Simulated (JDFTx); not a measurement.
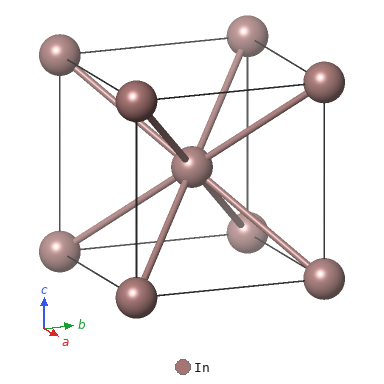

System: In, space group Im-3m (No. 229). The picture shows the conventional cell.

Structure:
```cif
data_structure
_symmetry_space_group_name_H-M 'P 1'
_symmetry_Int_Tables_number 1
_cell_length_a 3.2606
_cell_length_b 3.2606
_cell_length_c 3.2606
_cell_angle_alpha 109.471
_cell_angle_beta 109.471
_cell_angle_gamma 109.471
_cell_volume 26.69
loop_
_atom_site_label
_atom_site_type_symbol
_atom_site_fract_x
_atom_site_fract_y
_atom_site_fract_z
_atom_site_occupancy
In1 In 0.00000 0.00000 0.00000 1
```

How it was computed, with JDFTx 1.7.0 (patched build): plane-wave DFT, no spin polarisation; energies at scaled volumes of the given cell, shape and fractions fixed, counted from the fit's minimum, third-order Birch-Murnaghan fit. Level: PBE.

k mesh 10×10×10; occupations Fermi–Dirac; smearing width 0.05 eV; potentials PseudoDojo SR PBE 0.5 standard; wave cutoff 952.4 eV; density cutoff 3810 eV.

Predict the energy against volume. The volume takes the values 25.08, 25.62, 26.15, 26.69, 27.22, 27.75, 28.29 Å³/atom.

A third-order Birch–Murnaghan fit gives V0 = 27.77 Å³/atom, B0 = 33.6 GPa and B′ = 4.8. The energy is 33.13 meV/atom at volume 25.08 Å³/atom and 0.98 meV/atom at 28.29 Å³/atom; the lowest computed point is at volume 27.75 Å³/atom (−0.01 meV/atom), and no other minimum shows.

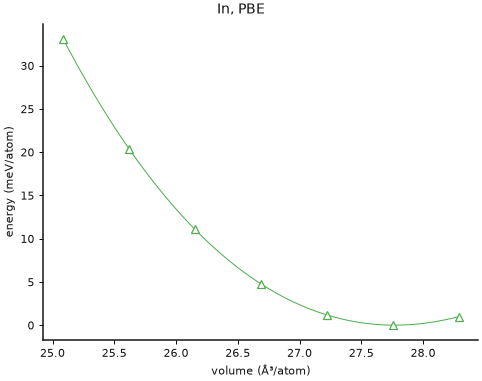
